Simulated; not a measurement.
# Charge state +1 of Tl_Al in AlN (F-43m), part 2 of 2

Wanted: the geometry of Tl_Al at charge +1 in AlN (F-43m), and the states that it brings. We take a cell of 54 host atoms with 1 Al taken out and 1 Tl put in.

Plane-wave PAW DFT, r2SCAN; relaxation and single points of a defect supercell at fixed charge in a uniform background.

So far: Set-up; Geometry, r2SCAN.

### 2. Geometry, r2SCAN (continued)

Level of this step: plane-wave PAW DFT, r2SCAN; relaxation of all atoms of a defect supercell at fixed charge in a uniform background; PAW set soft_1.

The steps of the relaxation:

| step | energy less that of the first step (eV) | largest force component (eV/Å) |
| --- | --- | --- |
| 1 | 0.0000 | 6.2145 |
| 2 | -5.2361 | 2.5388 |
| 3 | -7.0246 | 0.8862 |
| 4 | -7.2139 | 0.3350 |
| 5 | -7.2419 | 0.1143 |
| 6 | -7.2398 | 0.2409 |
| 7 | -7.2486 | 0.0223 |
| 8 | -7.2490 | 0.0079 |

Relaxation step 6 was tried and not accepted.

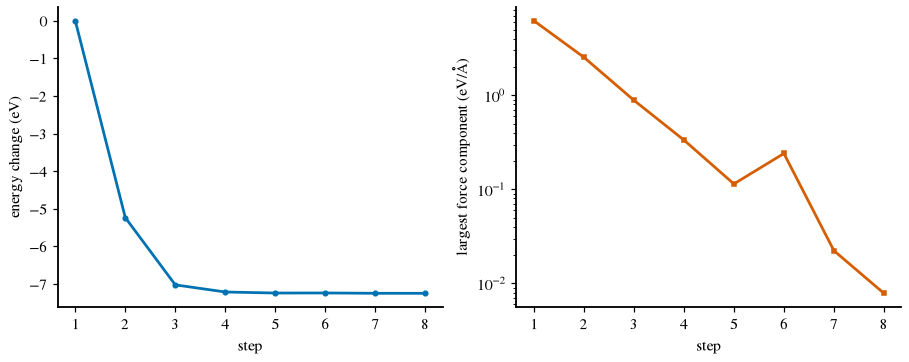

Energy and largest force along the relaxation.

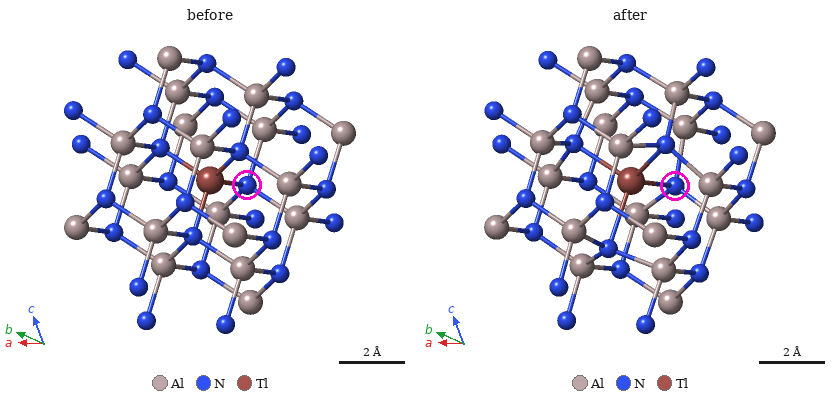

Before and after: the atoms that start within 5 Å of the centre. N30, which moves most, is ringed if it is among them.

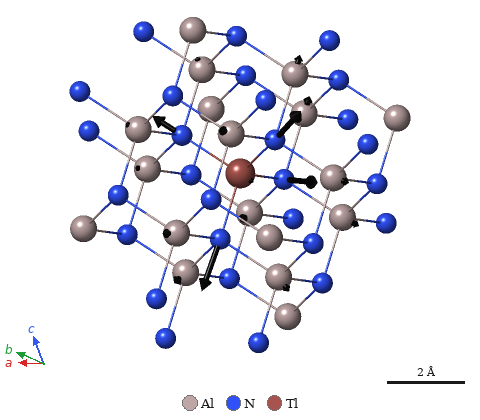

Displacements in the relaxation from the typed sites near the centre, exaggerated, the mean shift taken out; the longest in the cell stands for 0.43 Å.

The atoms that moved most (Å, from the sites as typed, ahead of the random displacement, the mean shift of all atoms taken out):

| atom | dx | dy | dz | length |
| --- | --- | --- | --- | --- |
| N30 | -0.241 | 0.265 | -0.242 | 0.433 |
| N34 | -0.241 | -0.242 | 0.265 | 0.432 |
| N18 | 0.264 | -0.240 | -0.241 | 0.430 |
| N36 | 0.142 | 0.142 | 0.142 | 0.246 |
| Al21 | 0.040 | -0.045 | 0.055 | 0.081 |
| Al25 | 0.040 | 0.055 | -0.044 | 0.081 |
| Al5 | 0.055 | -0.044 | 0.039 | 0.081 |
| Al51 | -0.044 | 0.039 | 0.055 | 0.081 |

The largest force component ends at 0.0079 eV/Å, within the tolerance of 0.02 eV/Å. The energy fell by 7.25 eV, counted from the randomly displaced start.

Neighbours of Tl35 at the end:

| atom | distance (Å) |
| --- | --- |
| N36 | 2.174 |
| N18 | 2.311 |
| N30 | 2.312 |
| N34 | 2.312 |
| Al29 | 3.126 |
| Al33 | 3.126 |
| Al17 | 3.127 |
| Al53 | 3.150 |
| Al31 | 3.151 |
| Al23 | 3.151 |
| Al47 | 3.160 |
| Al51 | 3.160 |
| Al25 | 3.161 |
| Al13 | 3.161 |
| Al21 | 3.161 |
| Al5 | 3.162 |

### 3. Single point

The relaxed structure is kept and the sampling changed to a 2×2×2 shifted mesh. This run also reports how far each state near the gap is spread, and the spin density at the nuclei.

The sampling is now a 2×2×2 shifted mesh.

Input file qp1_M3.point/input.yaml:

```yaml
crystal:
  checkpoint: "../qp1_M3.relax.run"
  host: checkpoint
total_charge: 1
basis:
  ecutwfc: 500
  xc_grid: 2
hamiltonian:
  xc: r2scan
  pseudopotentials: { kind: paw, paw: { folder: soft_1 } }
kpoints:
  mp_grid: { grid: [2, 2, 2], shift: [0.5, 0.5, 0.5] }
magnetization:
  spin_polarized: true
  initial_magnetization: 3
  spin_locking: { lock_magnetization: hard }
scf:
  occupations: { method: fermi_dirac, width: 0.01 }
  max_iter: 80
output:
  forces: true
  eigenvalues: true
  charged_corrections:
    epsilon: 4.64
    static_epsilon: 8.51
    defect_position: [0.333333, 0.666667, 0.666667]
  eigenstates: { localisation: true }
  populations: true
  efg: {}
checkpoint:
  read: "../qp1_M3.relax.run"
  write: "../qp1_M3.point.run"
  compress: false
  write_wavefunctions: false
  write_every: 100000
```

Launch:

```bash
$ dft run input.yaml --threads 4 --pin off --max-ram 7536MiB --backend cpu --events-out ev --progress --plain --runs-dir out
```

Numbers of over 12 decimals in the logs are rounded to 6 here.

Log:

```text
[...]
crystal.checkpoint: the structure is that of <dir>, a `relax` run, at its step 8: its result, under r2scan at a charge of 1 e; 54 atoms read, 0 with a starting moment; crystal.structure_sha256 for this input is
Tl: output.efg is read without spin–orbit coupling, which moves field gradients at and beside such atoms by some per cent and up to a factor of two; PAW files take it under magnetization.noncollinear and magnetization.spin_orbit
[...]
Crystal: 54 atoms, lattice volume = 563.102 Å³
Basis set: ecut = 500 eV, 14331 PW (Γ), exchange–correlation on 144×144×144 points (8 copies of the dense FFT grid, shifted against one another)
Bands: 168, of which v1, the nominal top of the filled ones, is band 113 counted from 1 (112 counted from 0)
Symmetry: 1 space group operations
[...]
k-points: 4 of 8 (time reversal used)
[...]
Stability of the state it starts from, as read at its close in the collinear treatment: not read, because the mixer in use, unlike msr1, does not test its closes by its own steps (another_mixer); its run was given moments
Starting moments: Σ|m| = 3 μB on 54 of 54 sites; this step starts from the density that it was given
[...]
SCF iter  12: F=-35985.651602 eV  HF=-35985.651602 eV  |F-HF|=6.36e-9  |Δ(HF+E_count)|=   4.62e-8  Δρ=1.31e-6 (↑1.31e-6 ↓1.27e-6)  dr2=2.30e-8  dr2_τ=3.65e-10  dr2_m=5.98e-10  M=3.000 μB ∫|m|=3.220 μB  ethr=4.44e-11  ⟨swp⟩=17.0  Hψ=7845  notcnv=0
SCF 1 converged in 12 iterations: F = -35985.651602 eV  dr2 = 2.30e-8
[...]
this state was not tested for a lower state beside it, because the mixer in use, unlike msr1, does not test its closes by its own steps (another_mixer; see scf.mixing.algorithm and scf.lower_state_search)
SCF converged after 12 iterations
Magnetization: 3.0000 μB (114.0000 up, 111.0000 down)
Absolute magnetization: 3.2224 μB (∫|ρ↑−ρ↓|, with the PAW one-centre terms)
[...]
Per-site moments (μB) at R_I (Å): [(-3.0037385459382556e-5, 0.779744), (0.000656657, 0.778393), (4.2704629279268454e-5, 0.778337), [... 51 left out ...]
Free energy (F): -35985.651602 eV
[...]
Internal energy: -35985.651602 eV  (E = F + TS)
E sigma→0 (E₀):  -35985.651602 eV
Fermi energy:    8.847460 (↑ 10.782978, ↓ 7.423765) eV
[...]
--- Forces (eV/Å), atoms counted from 1 ---
  atom   1  Al     0.06943959    -0.00005455     0.00008518
  atom   2  N     -0.10926536    -0.05754152    -0.05759607
  [... 14 atoms left out ...]
  atom  17  Al     0.04274370     0.17937159     0.18124527
  atom  18  N     -0.10492793     0.11724386     0.11894441
  [... 4 atoms left out ...]
  atom  23  Al     0.13809203    -0.46875989     0.13733968
  [... 6 atoms left out ...]
  atom  30  N      0.11798624    -0.11126004     0.12272799
  atom  31  Al     0.14089404     0.13724730    -0.46795489
  [... 1 atom left out ...]
  atom  33  Al     0.17917041     0.17700363     0.04145324
  atom  34  N      0.11870984     0.12014318    -0.10975315
  atom  35  Tl    -0.43946447    -0.44792083    -0.44292152
  atom  36  N      0.43414294     0.43174378     0.43427469
  [... 16 atoms left out ...]
  atom  53  Al    -0.46412032     0.13897084     0.13941634
  [... 1 atom left out ...]
  max |Σ_I F_I| component: 3.45e-2 eV/Å
--- PAW observables at the nuclei: V_zz in 10²¹ V/m², potentials from the cell's mean, atoms counted from 1 ---
  [... 32 lines on atoms farther from the defect left out ...]
  atom  17  Al V_zz =    +1.159674   η = 0.9553   by run symmetry: allowed
            electrostatic potential = -1231.625156 V   contact ρ = 10108.219572 e/Å³   contact ρ_s (e/Å³): all electrons -0.142188, valence -0.137432
  atom  18  N  V_zz =    +5.992318   η = 0.0202   by run symmetry: allowed
[...]
atom  23  Al V_zz =    -0.784026   η = 0.1702   by run symmetry: allowed
[...]
atom  30  N  V_zz =    +5.993146   η = 0.0197   by run symmetry: allowed
[...]
atom  31  Al V_zz =    -0.784423   η = 0.1701   by run symmetry: allowed
[...]
atom  33  Al V_zz =    +1.163058   η = 0.9569   by run symmetry: allowed
[...]
atom  34  N  V_zz =    +5.995162   η = 0.0199   by run symmetry: allowed
[...]
atom  35  Tl V_zz =   -23.815732   η = 0.0049   by run symmetry: allowed
[...]
atom  36  N  V_zz =    +4.415140   η = 0.0004   by run symmetry: allowed
[...]
atom  53  Al V_zz =    -0.782805   η = 0.1643   by run symmetry: allowed
[...]
--- Charged-cell corrections in eV (Makov–Payne, q = +1.000 e, ε = 4.640 of the electrons, 8.510 with the ions) ---
[...]
E_corr1          = +0.542727  (monopole, q²α_M/2εL)
  F Makov-Payne    = n/a  (the rows are of the electrons' constant alone; dft place-levels tells what screens the charge)
[...]
--- Band table (eV; the first three rows and the last of 8) ---
[...]
[... further k-points left out ...]
--- Löwdin populations: 54 sites ---
  site symbol       q [e]    m [muB]
     0     Al      1.8733    -0.0000
     1      N      6.0385     0.0011
  [... 14 atoms left out ...]
    16     Al      1.8748    -0.0109
    17      N      5.8426     0.5934
  [... 4 atoms left out ...]
    22     Al      1.8737    -0.0075
  [... 6 atoms left out ...]
    29      N      5.8422     0.5960
    30     Al      1.8737    -0.0075
  [... 1 atom left out ...]
    32     Al      1.8749    -0.0109
    33      N      5.8422     0.5956
    34     Tl     12.3743     0.3470
    35      N      5.9236     0.3366
  [... 16 atoms left out ...]
    52     Al      1.8737    -0.0075
  [... 1 atom left out ...]
  spilling = 0.007562 (of n_electrons = 225.000000)
```

It took 2.3 min on 4 threads of Intel Xeon Platinum 8259CL at 2.50GHz (Skylake/Cascade Lake), shared host; peak memory 3.1 GiB; 8.1 min of CPU time.

Under r2SCAN at a 2×2×2 shifted mesh the largest force component on this structure is 0.47 eV/Å, so it isn't at rest in these settings.

States next to the filling edge at the first k-point, on the run's own zero (eigenstates.tsv). The participation number counts the atoms that a state is spread over, of 54; bands count from 0.

| spin | band | energy (eV) | occupation | participation | largest share on | share |
| --- | --- | --- | --- | --- | --- | --- |
| down | 105 | 6.775 | 1.00 | 26.8 | N54 | 0.10 |
| down | 106 | 6.775 | 1.00 | 26.7 | N24 | 0.09 |
| down | 107 | 6.912 | 1.00 | 13.3 | N42 | 0.14 |
| down | 108 | 6.928 | 1.00 | 27.2 | N38 | 0.07 |
| down | 109 | 6.929 | 1.00 | 27.2 | N38 | 0.07 |
| down | 110 | 7.260 | 1.00 | 6.6 | N36 | 0.34 |
| down | 111 | 8.197 | 0.00 | 6.3 | N18 | 0.33 |
| down | 112 | 8.200 | 0.00 | 6.3 | N30 | 0.26 |
| down | 113 | 11.329 | 0.00 | 9.1 | Tl35 | 0.20 |
| down | 114 | 12.192 | 0.00 | 49.2 | Al9 | 0.03 |
| down | 115 | 12.320 | 0.00 | 47.8 | Al9 | 0.04 |
| up | 108 | 6.663 | 1.00 | 28.7 | N16 | 0.07 |
| up | 109 | 6.843 | 1.00 | 24.7 | N10 | 0.07 |
| up | 110 | 6.843 | 1.00 | 24.6 | N10 | 0.07 |
| up | 111 | 7.028 | 1.00 | 16.1 | N18 | 0.14 |
| up | 112 | 7.029 | 1.00 | 16.1 | N20 | 0.14 |
| up | 113 | 9.835 | 1.00 | 6.5 | Tl35 | 0.29 |
| up | 114 | 12.105 | 0.00 | 47.5 | Tl35 | 0.05 |
| up | 115 | 12.250 | 0.00 | 46.4 | Tl35 | 0.05 |
| up | 116 | 12.251 | 0.00 | 46.4 | Tl35 | 0.05 |
| up | 117 | 12.438 | 0.00 | 46.7 | Tl35 | 0.06 |
| up | 118 | 12.817 | 0.00 | 32.4 | Tl35 | 0.10 |

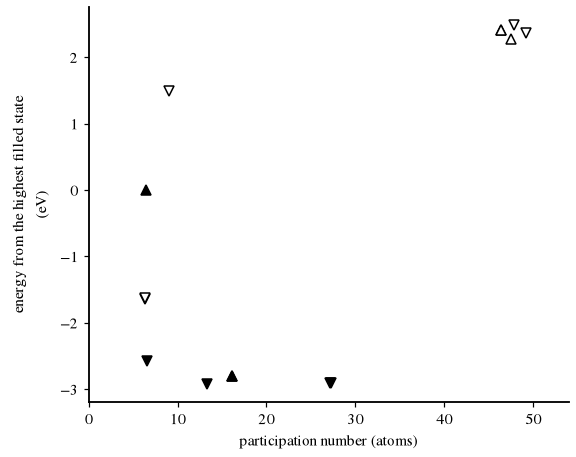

States next to the filling edge at the first k-point: energy against spread. Filled marks are occupied, open marks empty; triangles up and down are the spins.

Under r2SCAN at the first k-point of a 2×2×2 shifted mesh, the highest filled state is spin up, spread over 6 of 54 atoms, and the lowest empty one, 1.64 eV below it, is spin down, spread over 6 of 54 atoms.

Valence electrons by atom (Löwdin), nearest atoms first, with the excess over far atoms of the same element, which can also hold differences between inequivalent host sites (the log counts sites from 0):

| atom | distance from the centre (Å) | electrons | excess |
| --- | --- | --- | --- |
| Tl35 | 0.03 | 12.374 | - |
| N36 | 2.14 | 5.924 | -0.106 |
| N18 | 2.32 | 5.843 | -0.187 |
| N34 | 2.32 | 5.842 | -0.188 |
| N30 | 2.32 | 5.842 | -0.188 |
| Al23 | 3.13 | 1.874 | 0.004 |
| Al31 | 3.13 | 1.874 | 0.004 |
| Al53 | 3.13 | 1.874 | 0.004 |

The largest moments in the atoms' spheres: N30 0.44, N34 0.44, N18 0.43, N36 0.25, Tl35 0.12, N20 0.10 μB.

Contact couplings A = (2/3) μ0 ge μB gN μN ρs / (2S h), for each element's most abundant magnetic isotope:

| atom | isotope | distance from the centre (Å) | contact spin density (e/Å³) | A (MHz) |
| --- | --- | --- | --- | --- |
| Tl35 | 205Tl | 0.03 | 151 | 19560.2 |
| N30 | 14N | 2.32 | 1.39 | 22.2 |
| N34 | 14N | 2.32 | 1.39 | 22.2 |
| N18 | 14N | 2.32 | 1.38 | 22.1 |
| N36 | 14N | 2.14 | 0.953 | 15.2 |
| Al29 | 27Al | 3.15 | -0.143 | -8.2 |
| Al33 | 27Al | 3.15 | -0.143 | -8.2 |
| Al17 | 27Al | 3.15 | -0.142 | -8.2 |
| Al47 | 27Al | 3.16 | -0.141 | -8.1 |
| Al51 | 27Al | 3.16 | -0.141 | -8.1 |

From the caveats of place-levels on the r2SCAN run of this state at a 2×2×2 shifted mesh, each cut to its opening words:

- charge +1 (3 μB): it parts from the run at its places by a charge that spreads by about 1.5 Å along one vector (1.3 Å or more is wide), by its potential at epsilon 4.64, taken [...]
- charge +1 (3 μB): the host's ions (past the first shell or, of a walk that freed a part, those that it held) aren't shown at rest: they stand up to 0.083 Å off their sites, 2.30 [...]
- charge +1 (3 μB): its moments are held at its close (magnetization.spin_locking), by a field of 1.250 eV a Bohr magneton, and its energy and levels are of the state that this [...]
- charge +1 (3 μB): flagged: stability check not made

### 4. Summary of results

```
charge                                                                 : +1
total moment                                                           : 3.00 μB, locked in the input
energy over the lowest state of this charge, uncorrected               : 3.39 eV
energy gained in the first finished relaxation of this state as set up : 7.25 eV, from the randomly displaced start
largest displacement from the ideal sites                              : 0.43 Å
neighbours of Tl35                                                     : N 2.17, N 2.31, N 2.31, N 2.31, Al 3.13, Al 3.13, Al 3.13, Al 3.15, Al 3.15, Al 3.15, Al 3.16, Al 3.16, Al 3.16, Al 3.16 Å
move of Tl35 off its site                                              : 0.04 Å
highest filled state at the first k-point                              : spin up, spread over 6 of 54 atoms
lowest empty state at the first k-point                                : 1.64 eV below it, spin down, spread over 6 of 54 atoms
largest moment in an atom's sphere                                     : 0.44 μB on N30; 2 others come within a tenth of that
```

In words: At charge +1 the cell relaxes by 7.25 eV from its start (a figure that depends in part on that start) in its first finished relaxation; after the last one (r2SCAN) atoms stand up to 0.43 Å from the ideal sites; at the first k-point the highest filled state is spread over 6 of 54 atoms and the lowest empty one lies 1.64 eV below it. place-levels (r2SCAN) holds charge +1 at 1 μB (lowest) and 3 μB (3.38 eV over the lowest), and puts (+1/0) at -0.01 eV above the valence top, with a gap of 3.92 eV. Another run of this charge, with another spin or start, lies 3.39 eV lower under r2SCAN at a 2×2×2 shifted mesh, so this is not the ground state. The energy fell by 7.249 eV from the randomly displaced start; against the sites as typed, N30 ends farthest off, by 0.43 Å, once the mean shift is taken out. Limits: r2SCAN makes the gap too small and tends to spread out bound carriers; spin–orbit coupling, which can matter with heavy atoms, is left out; force components of up to 0.47 eV/Å remain in a run at the final settings.

[Logs are printed without paths, hosts, clocks, repeated set-up lines and the standing remarks that a program may print on its own settings, such as how far it seeks lower states.]

[Hosts, paths, dates, database ids (printed as entryN), source tags and the programs' standing remarks are cut or masked in the printed files.]

[A defect's name tells the site on which it was built; relaxed atoms can leave that site.]

[For some hosts the program warned that the k-mesh of the response run may be too coarse for force constants and the static dielectric constant; such warnings are not shown here.]
